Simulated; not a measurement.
**Geometry relaxation of W12N (part 1 of 2)**

- system: W12N (slab, 13 atoms in the cell)
- method: DFT PBE, scalar-relativistic, plane waves, PAW, PAW set soft_1, no spin polarisation

The structure derives from an entry of the Crystallography Open Database. The input holds or restrains some coordinates. Forces given for the steps count only the free coordinates. Figures and captions count atoms from 1; the log counts them from 0 in places.

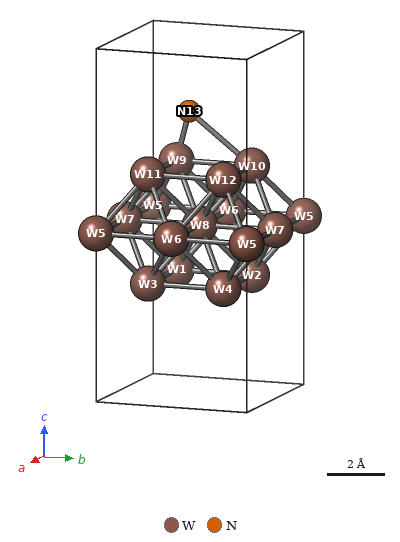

*The input geometry (ball-and-stick view of the cell of the calculation, with the vacuum cut short, seen slightly off an axis; atoms are numbered from 1 in the order of the input). An atom can appear more than once, as a periodic image.*

The input:
```yaml
crystal:
  lattice:
    - [5.7094426449, 0.0, 0.0]
    - [0.0, 5.7094426449, 0.0]
    - [0.0, 0.0, 19.4446428585]
  atoms:
    - { symbol: W, position: [0.25, 0.25, 0.2057121866] }
    - { symbol: W, position: [0.25, 0.75, 0.2057121866] }
    - { symbol: W, position: [0.75, 0.25, 0.2057121866] }
    - { symbol: W, position: [0.75, 0.75, 0.2057121866] }
    - { symbol: W, position: [0.0, 0.0, 0.3071173] }
    - { symbol: W, position: [0.0, 0.5, 0.3071173] }
    - { symbol: W, position: [0.5, 0.0, 0.3071173] }
    - { symbol: W, position: [0.5, 0.5, 0.3071173] }
    - { symbol: W, position: [0.25, 0.25, 0.4085774635] }
    - { symbol: W, position: [0.25, 0.75, 0.4085774635] }
    - { symbol: W, position: [0.75, 0.25, 0.4085774635] }
    - { symbol: W, position: [0.75, 0.75, 0.4085774635] }
    - { symbol: "N", position: [0.25, 0.3333333333, 0.5011479475] }
basis:
  ecutwfc: 420
kpoints:
  mp_grid: { grid: [5, 5, 1] }
hamiltonian:
  xc: pbe
  pseudopotentials: { kind: paw, paw: { folder: soft_1 } }
scf:
  occupations: { method: gaussian, width: 0.1 }
output:
  forces: true
  eigenvalues: true
  write_density: true
  write_potential: true
  elf: true
  volumetric_format: npy
relax:
  adjacent_minimum: "off"
  f_tol: 0.025
  max_steps: 16
  constraints:
    - { sites: [0, 1, 2, 3, 4, 5, 6, 7, 8, 9, 10, 11] }
    - { sites: [12], fix: xy }
efield:
  axis: 3
  dipole_correction: true
  ramp_width: 0.04
```

Launched with:
```bash
dft run input.yaml --threads 4 --pin off --max-ram 12288MiB --backend cpu --events-out ev --progress --plain --runs-dir out
```

The program's output:
```
Engine: dft, aarch64-unknown-linux-gnu
Pseudopotentials: kind: paw
Pseudopotential: W, paw, valence charge 14, recommended cutoff 420 eV (normal), [file]
Pseudopotential: N, paw, valence charge 5, recommended cutoff 420 eV (normal), [file]
Functional definition: PBE
  parameter kappa = 0.804
  parameter beta = 0.06672455060314922
  exchange = pbe_x(kappa = kappa, mu = beta*pi^2/3)
  correlation = pbe_c(beta = beta)
Crystal: 13 atoms, lattice volume = 633.851 Å³
Basis set: ecut = 420 eV, 12501 PW (Γ), exchange–correlation on 80×80×270 points (8 copies of the dense FFT grid, shifted against one another)
Bands: 104, of which v1, the nominal top of the filled ones, is band 87 counted from 1 (86 counted from 0)
Symmetry: 2 space group operations
Space group: Pm (ITA 6), of the structure as read, at distance tolerance 8.6e-5 Å
k-points: 9 of 25 (time reversal used)
Non-local potential: W, projectors of the file, l = 0: 3, l = 1: 2, l = 2: 2, l = 3: 1
Non-local potential: N, projectors of the file, l = 0: 2, l = 1: 2, l = 2: 1
PAW form: soft (Blöchl's): semilocal exchange-correlation on the pseudo side does not see the compensation charge
PAW one-centre angular grid: W, 590 points (default); XC on 64 Gauss nodes
PAW one-centre angular grid: N, 110 points (default); XC on 64 Gauss nodes
Initial density: superposition of atomic densities (neutral atoms: chi_scale 0, normalization atom)
Initial wavefunctions: pseudopotential atomic-orbital guess
Functional: x = pbe(κ = 0.804, μ = 0.2195149727645171), c = pbe(β = 0.06672455060314922)
SCF iter   1: F=—  HF=-125005.798941 eV  |F-HF|=—  |Δ(HF+E_count)|=         —  Δρ=5.33e-2  dr2=8.36e1  ethr=3.10e-3  p=0.000 e·Å  D=4.06e-7 V/Å  ΔV_dip=-0.00 eV  dr2_dipole=4.67e0  V_vac-E_F(+/−)=6.98/6.98 eV  ⟨swp⟩=9.9  Hψ=4754  notcnv=0
efield: sawtooth ramp at fractional position 0.8334 (placed from the atoms, in the widest stretch of the axis that holds none; the zero of the levels goes with the place), width 0.0400; the density the first Hamiltonian is built on has a dipole p = 0.000 e·Å; the dipole correction subtracts the counter field D = 4.06e-7 V/Å, which shifts the + side's vacuum level by -0.00 eV against the − side's; the planar-averaged density in the ramp window peaks in size at 5.4e-7 e/Å³
preconditioner: auto → LDOS  [metal: Δε(μ)=0.036 eV  Ē_g=4.660 eV  σ=0.100 eV  W_gap=0.19  n_scr=92 (ndim 8)  ℏωp=12.9 eV  f_vac=0.564  D(μ)=13.21/eV (n_scr^D=76)  β→1.0]
SCF iter   2: F=—  HF=-125002.369863 eV  |F-HF|=—  |Δ(HF+E_count)|=    3.43e0  Δρ=6.30e-2  dr2=7.02e1  ethr=3.10e-3  p=-0.217 e·Å  D=-6.20e-2 V/Å  ΔV_dip=1.20 eV  dr2_dipole=1.40e0  V_vac-E_F(+/−)=5.22/4.01 eV  ⟨swp⟩=4.0  Hψ=2333  notcnv=0  defer=73
SCF iter   3: F=—  HF=-124995.551334 eV  |F-HF|=—  |Δ(HF+E_count)|=    6.82e0  Δρ=7.47e-3  dr2=7.79e-1  ethr=3.10e-3  p=-0.136 e·Å  D=-3.87e-2 V/Å  ΔV_dip=0.75 eV  dr2_dipole=5.99e-2  V_vac-E_F(+/−)=5.97/5.21 eV  ⟨swp⟩=3.8  Hψ=2454  notcnv=0  defer=57
SCF iter   4: F=—  HF=-124995.495733 eV  |F-HF|=—  |Δ(HF+E_count)|=   5.56e-2  Δρ=2.90e-3  dr2=8.99e-2  ethr=4.50e-4  p=-0.196 e·Å  D=-5.61e-2 V/Å  ΔV_dip=1.09 eV  dr2_dipole=1.78e-4  V_vac-E_F(+/−)=5.80/4.71 eV  ⟨swp⟩=2.9  Hψ=1336  notcnv=0  defer=57
SCF iter   5: F=—  HF=-124995.495808 eV  |F-HF|=—  |Δ(HF+E_count)|=   7.51e-5  Δρ=1.23e-3  dr2=1.95e-2  ethr=5.20e-5  p=-0.206 e·Å  D=-5.88e-2 V/Å  ΔV_dip=1.14 eV  dr2_dipole=8.89e-4  V_vac-E_F(+/−)=5.79/4.65 eV  ⟨swp⟩=2.7  Hψ=1668  notcnv=0  defer=57
SCF iter   6: F=—  HF=-124995.495193 eV  |F-HF|=—  |Δ(HF+E_count)|=   6.14e-4  Δρ=2.96e-4  dr2=1.21e-3  ethr=1.13e-5  p=-0.206 e·Å  D=-5.88e-2 V/Å  ΔV_dip=1.14 eV  dr2_dipole=1.34e-4  V_vac-E_F(+/−)=5.76/4.62 eV  ⟨swp⟩=2.0  Hψ=1244  notcnv=0  defer=57
SCF iter   7: F=—  HF=-124995.495233 eV  |F-HF|=—  |Δ(HF+E_count)|=   3.93e-5  Δρ=9.71e-5  dr2=1.26e-4  ethr=6.97e-7  p=-0.206 e·Å  D=-5.87e-2 V/Å  ΔV_dip=1.14 eV  dr2_dipole=4.02e-6  V_vac-E_F(+/−)=5.74/4.60 eV  ⟨swp⟩=3.3  Hψ=1810  notcnv=0  defer=57
SCF iter   8: F=-124995.495258 eV  HF=-124995.495262 eV  |F-HF|=3.43e-6  |Δ(HF+E_count)|=   2.90e-5  Δρ=3.42e-5  dr2=1.40e-5  ethr=9.03e-9  p=-0.205 e·Å  D=-5.86e-2 V/Å  ΔV_dip=1.14 eV  dr2_dipole=1.03e-6  V_vac-E_F(+/−)=5.74/4.60 eV  ⟨swp⟩=24.3  Hψ=10601  notcnv=0
SCF 1 converged in 8 iterations: F = -124995.495258 eV  dr2 = 1.40e-5
  greatest PAW one-centre occupation: 0.999 electrons in one spin orbital (limit 2), on the W atom at site 8 (counted from 0), in its partial waves of l = 0
relax step   1: F+E_penalty+E_count = -124995.49525821 eV  Δ(F+E_penalty+E_count) = +0.000e0 eV  max|allowed force component| = 3.290e0 eV/Å  Δτ_max = 0.0000 Å  (8 SCF iters, dr2 threshold 1.56e-5 eV, accepted)
Initial density: handed on by an earlier stage of this run
Initial wavefunctions: those handed on with the density
iter 1 solved again at ethr=7.73e-5 eV; its pass at ethr=3.10e-3 eV (dr2=1.34e-1 eV) is discarded
SCF iter   1: F=—  HF=-124995.718604 eV  |F-HF|=—  |Δ(HF+E_count)|=         —  Δρ=5.07e-3  dr2=1.39e-1  ethr=7.73e-5  p=-0.205 e·Å  D=-5.86e-2 V/Å  ΔV_dip=1.14 eV  dr2_dipole=2.23e-3  V_vac-E_F(+/−)=5.74/4.60 eV  ⟨swp⟩=2.0  Hψ=2962  notcnv=0  defer=65
efield: sawtooth ramp at fractional position 0.8334 (handed on by an earlier solve), width 0.0400; the density the first Hamiltonian is built on has a dipole p = -0.205 e·Å; the dipole correction subtracts the counter field D = -5.86e-2 V/Å, which shifts the + side's vacuum level by +1.14 eV against the − side's; the planar-averaged density in the ramp window peaks in size at 2.9e-6 e/Å³
preconditioner: auto → LDOS  [metal: Δε(μ)=0.001 eV  Ē_g=4.038 eV  σ=0.100 eV  W_gap=0.01  n_scr=92 (ndim 8)  ℏωp=12.9 eV  f_vac=0.574  D(μ)=20.29/eV (n_scr^D=138)  β→1.0]
SCF iter   2: F=—  HF=-124995.702883 eV  |F-HF|=—  |Δ(HF+E_count)|=   1.57e-2  Δρ=1.76e-3  dr2=2.59e-2  ethr=7.73e-5  p=-0.165 e·Å  D=-4.70e-2 V/Å  ΔV_dip=0.91 eV  dr2_dipole=1.58e-5  V_vac-E_F(+/−)=5.51/4.60 eV  ⟨swp⟩=3.0  Hψ=1577  notcnv=0  defer=65
SCF iter   3: F=—  HF=-124995.698417 eV  |F-HF|=—  |Δ(HF+E_count)|=   4.47e-3  Δρ=4.54e-4  dr2=2.27e-3  ethr=1.50e-5  p=-0.173 e·Å  D=-4.93e-2 V/Å  ΔV_dip=0.96 eV  dr2_dipole=1.26e-4  V_vac-E_F(+/−)=5.56/4.60 eV  ⟨swp⟩=3.0  Hψ=1790  notcnv=0  defer=65
SCF iter   4: F=—  HF=-124995.698057 eV  |F-HF|=—  |Δ(HF+E_count)|=   3.59e-4  Δρ=1.03e-4  dr2=1.93e-4  ethr=1.31e-6  p=-0.171 e·Å  D=-4.89e-2 V/Å  ΔV_dip=0.95 eV  dr2_dipole=1.93e-5  V_vac-E_F(+/−)=5.55/4.60 eV  ⟨swp⟩=2.4  Hψ=1576  notcnv=0  defer=65
SCF iter   5: F=-124995.698044 eV  HF=-124995.698059 eV  |F-HF|=1.47e-5  |Δ(HF+E_count)|=   1.54e-6  Δρ=3.80e-5  dr2=2.21e-5  ethr=5.78e-8  p=-0.171 e·Å  D=-4.88e-2 V/Å  ΔV_dip=0.95 eV  dr2_dipole=2.36e-6  V_vac-E_F(+/−)=5.55/4.60 eV  ⟨swp⟩=21.2  Hψ=10121  notcnv=0
SCF 2 converged in 5 iterations: F = -124995.698044 eV  dr2 = 2.21e-5
relax step   2: F+E_penalty+E_count = -124995.69804410 eV  Δ(F+E_penalty+E_count) = -2.028e-1 eV  max|allowed force component| = 5.081e-1 eV/Å  Δτ_max = 0.1006 Å  (5 SCF iters, dr2 threshold 1.00e-4 eV, accepted)
SCF iter   1: F=—  HF=-124995.702338 eV  |F-HF|=—  |Δ(HF+E_count)|=         —  Δρ=7.81e-4  dr2=3.45e-3  ethr=1.95e-5  p=-0.171 e·Å  D=-4.88e-2 V/Å  ΔV_dip=0.95 eV  dr2_dipole=1.75e-5  V_vac-E_F(+/−)=5.55/4.60 eV  ⟨swp⟩=2.1  Hψ=1589  notcnv=0  defer=2
efield: sawtooth ramp at fractional position 0.8334 (handed on by an earlier solve), width 0.0400; the density the first Hamiltonian is built on has a dipole p = -0.171 e·Å; the dipole correction subtracts the counter field D = -4.88e-2 V/Å, which shifts the + side's vacuum level by +0.95 eV against the − side's; the planar-averaged density in the ramp window peaks in size at 2.9e-6 e/Å³
preconditioner: auto → LDOS  [metal: Δε(μ)=0.010 eV  Ē_g=4.033 eV  σ=0.100 eV  W_gap=0.06  n_scr=92 (ndim 8)  ℏωp=12.9 eV  f_vac=0.574  D(μ)=20.19/eV (n_scr^D=130)  β→1.0]
SCF iter   2: F=—  HF=-124995.701677 eV  |F-HF|=—  |Δ(HF+E_count)|=   6.61e-4  Δρ=2.83e-4  dr2=6.75e-4  ethr=2.00e-6  p=-0.164 e·Å  D=-4.69e-2 V/Å  ΔV_dip=0.91 eV  dr2_dipole=7.30e-7  V_vac-E_F(+/−)=5.51/4.60 eV  ⟨swp⟩=3.0  Hψ=1892  notcnv=0  defer=3
SCF iter   3: F=—  HF=-124995.701576 eV  |F-HF|=—  |Δ(HF+E_count)|=   1.01e-4  Δρ=7.55e-5  dr2=6.46e-5  ethr=3.90e-7  p=-0.165 e·Å  D=-4.72e-2 V/Å  ΔV_dip=0.92 eV  dr2_dipole=2.09e-6  V_vac-E_F(+/−)=5.52/4.60 eV  ⟨swp⟩=3.0  Hψ=1663  notcnv=0  defer=3
SCF iter   4: F=-124995.701564 eV  HF=-124995.701568 eV  |F-HF|=4.49e-6  |Δ(HF+E_count)|=   7.67e-6  Δρ=1.96e-5  dr2=7.14e-6  ethr=9.33e-9  p=-0.165 e·Å  D=-4.72e-2 V/Å  ΔV_dip=0.92 eV  dr2_dipole=5.43e-7  V_vac-E_F(+/−)=5.52/4.60 eV  ⟨swp⟩=19.8  Hψ=10627  notcnv=0
SCF 3 converged in 4 iterations: F = -124995.701564 eV  dr2 = 7.14e-6
relax step   3: F+E_penalty+E_count = -124995.70156351 eV  Δ(F+E_penalty+E_count) = -3.519e-3 eV  max|allowed force component| = 6.443e-2 eV/Å  Δτ_max = 0.0157 Å  (4 SCF iters, dr2 threshold 1.61e-5 eV, accepted)
SCF iter   1: F=—  HF=-124995.701810 eV  |F-HF|=—  |Δ(HF+E_count)|=         —  Δρ=8.30e-5  dr2=3.02e-5  ethr=2.52e-7  p=-0.165 e·Å  D=-4.72e-2 V/Å  ΔV_dip=0.92 eV  dr2_dipole=2.39e-7  V_vac-E_F(+/−)=5.52/4.60 eV  ⟨swp⟩=2.1  Hψ=1625  notcnv=0
efield: sawtooth ramp at fractional position 0.8334 (handed on by an earlier solve), width 0.0400; the density the first Hamiltonian is built on has a dipole p = -0.165 e·Å; the dipole correction subtracts the counter field D = -4.72e-2 V/Å, which shifts the + side's vacuum level by +0.92 eV against the − side's; the planar-averaged density in the ramp window peaks in size at 2.8e-6 e/Å³
preconditioner: auto → LDOS  [metal: Δε(μ)=0.011 eV  Ē_g=4.030 eV  σ=0.100 eV  W_gap=0.06  n_scr=92 (ndim 8)  ℏωp=12.9 eV  f_vac=0.574  D(μ)=20.18/eV (n_scr^D=130)  β→1.0]
SCF iter   2: F=—  HF=-124995.701627 eV  |F-HF|=—  |Δ(HF+E_count)|=   1.83e-4  Δρ=3.10e-5  dr2=9.56e-6  ethr=1.75e-8  p=-0.166 e·Å  D=-4.73e-2 V/Å  ΔV_dip=0.92 eV  dr2_dipole=6.06e-8  V_vac-E_F(+/−)=5.52/4.60 eV  ⟨swp⟩=3.0  Hψ=1978  notcnv=0
SCF iter   3: F=—  HF=-124995.701627 eV  |F-HF|=—  |Δ(HF+E_count)|=   3.87e-7  Δρ=6.85e-6  dr2=5.31e-7  ethr=5.53e-9  p=-0.166 e·Å  D=-4.73e-2 V/Å  ΔV_dip=0.92 eV  dr2_dipole=8.64e-9  V_vac-E_F(+/−)=5.52/4.60 eV  ⟨swp⟩=2.6  Hψ=1526  notcnv=0
SCF iter   4: F=-124995.701627 eV  HF=-124995.701627 eV  |F-HF|=2.58e-8  |Δ(HF+E_count)|=   1.98e-8  Δρ=1.23e-6  dr2=1.35e-8  ethr=5.78e-11  p=-0.166 e·Å  D=-4.73e-2 V/Å  ΔV_dip=0.92 eV  dr2_dipole=1.66e-9  V_vac-E_F(+/−)=5.52/4.60 eV  ⟨swp⟩=15.2  Hψ=8006  notcnv=0
SCF 4 converged in 4 iterations: F = -124995.701627 eV  dr2 = 1.35e-8
relax step   4: F+E_penalty+E_count = -124995.70162688 eV  Δ(F+E_penalty+E_count) = -6.337e-5 eV  max|allowed force component| = 6.231e-4 eV/Å  Δτ_max = 0.0018 Å  (4 SCF iters, accepted)
```

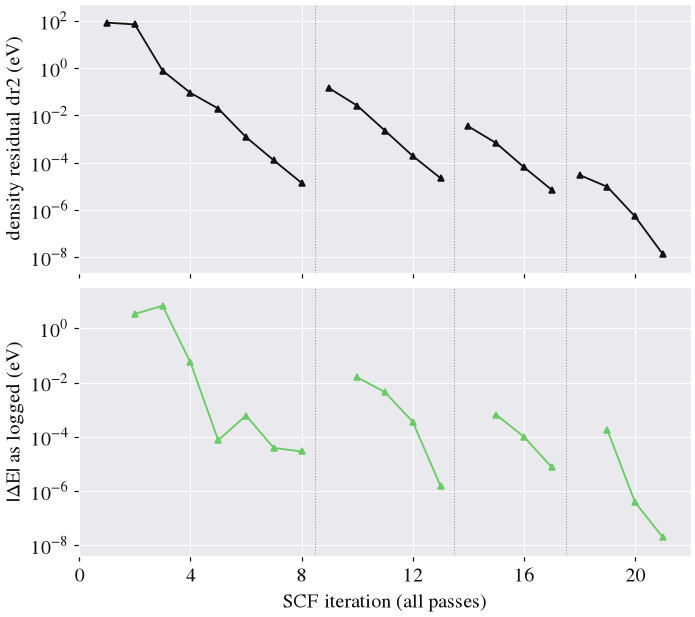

*Convergence of the self-consistent field: density residual dr2 and size of the energy change against the SCF iteration. The dotted lines part the SCF passes of the relaxation: geometry steps, rejected trials and re-solves on a re-selected basis.*

The passes take 8, 5, 4 and 4 iterations.

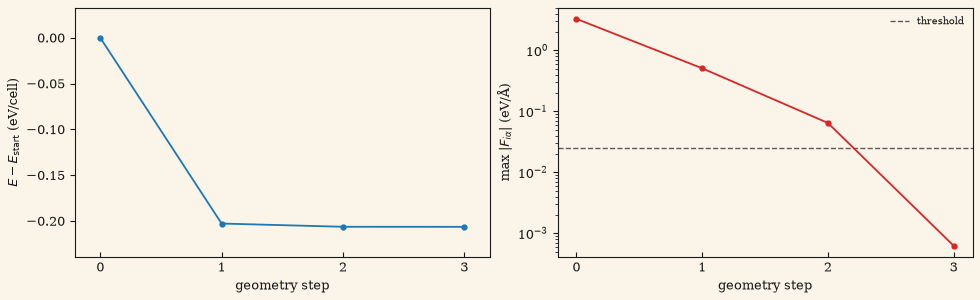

*Progress of the restrained relaxation, step by step (the first geometry is step 0 here and step 1 in the log).*

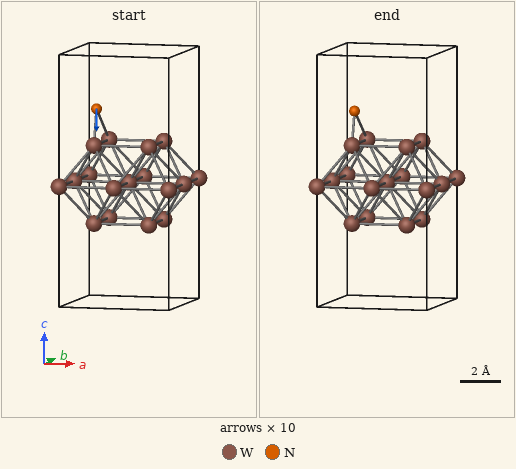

*Before (left) and after (right) the restrained relaxation, at one scale (ball-and-stick view of the cell of the calculation, with the vacuum cut short, seen slightly off an axis). The blue arrows give the displacements, magnified 10 times.*

After 3 geometry steps the energy has fallen by 0.206 eV per cell of the calculation. Largest force component: 3.3 eV/Å at the start, 0.00062 eV/Å at the end. N13 moves most: 0.11 Å. W stays in place. The cell doesn't change. Among the contacts that change: W9–N13 1.862 → 1.751 Å, W10–N13 2.983 → 2.916 Å. Among the angles that change: W9–N13–W10 67.7° → 70.4°. (Atoms are counted from 1 in the order of the input.)

```
WARN: The output density's exchange-correlation potential varies sharply where the density is thin. Do not read a vacuum level from v_tot or v_xc, or from such a field of the output density. On a cell that repeats whose density bears no net charge and no dipole along the vacuum's axis use v_es (v_loc + v_h of the components); under efield.dipole_correction with no amplitude use v_es + v_field, which holds any external_charges[].barrier, or the levels of the report's work_function block, which leave it out; under a non-zero efield.amplitude the vacuum is tilted and has no level; on a cell that repeats and bears such a dipole with no correction it is tilted too, and efield.dipole_correction with no amplitude gives each side of its ramp a level where efield: is served; in a cell that repeats whose density bears a net charge (total_charge, or a fill off its count) it is curved and has none; of a slab under crystal.periodic whose density bears no net charge use v_es, which has a level on each side, short of where the two are joined; of another it falls or rises all the way out and has none; of a slab beside external_charges read slab_vacuum_level instead, which it has where they leave it neutral. The grid or the basis barely resolves most such structure, and the values can differ between equally converged runs; as a rule a tighter scf.convergence.dr2_threshold does not remove it. Where the density itself ripples (under the LDA too) a higher basis.ecutwfc lessens it. The files hold the spikes' plane waves up to the density's cutoff. Files: v_tot_of_output_density and the like, and their columns of v_z.tsv (output.write_potential); v_xc_of_output_density and the like, and their columns of v_comp_z.tsv (output.write_potential_components). Measured: with its Gaussian average of σ = 0.25 Å subtracted twice, the exchange-correlation potential is over 0.1 eV at 6 of the grid points where the equally averaged density (valence and model cores) is under 1e-3 e/Å³, and 0.142 eV at the most among them, at an averaged density of 5.0e-8 e/Å³. The input density's (outcome.potential() and, of a run that writes arrays, v_tot and v_xc) is over 0.1 eV, so measured, at 17 points of its own thin density, 0.111 eV at the most. See output.write_potential in the manual, Limitations
SCF converged after 4 iterations
Free energy (F): -124995.701627 eV
Harris-Foulkes:  -124995.701627 eV  (|F-HF|=2.58e-8)
Internal energy: -124995.600700 eV  (E = F + TS)
E sigma→0 (E₀):  -124995.651163 eV
Entropy (-TS):   -0.100927 eV (-7.764 meV/atom)
Fermi energy:    3.395617 eV
Dipole field:    D = -0.047333 V/Å  (p = -0.165802 e·Å, saw-weighted, corrected)
Work function:   Φ+ = 5.5199 eV   Φ− = 4.5995 eV
Levels:          The Fermi level and band energies are counted from a zero that moves with the ramp; work functions are not
```

Run time: the PBE relaxation behind this (13 atoms in its input) took 60 s (wall time) on 4 threads of Arm Neoverse V2, with a peak memory of 1.7 GiB. The host was shared, and the program was a development build.
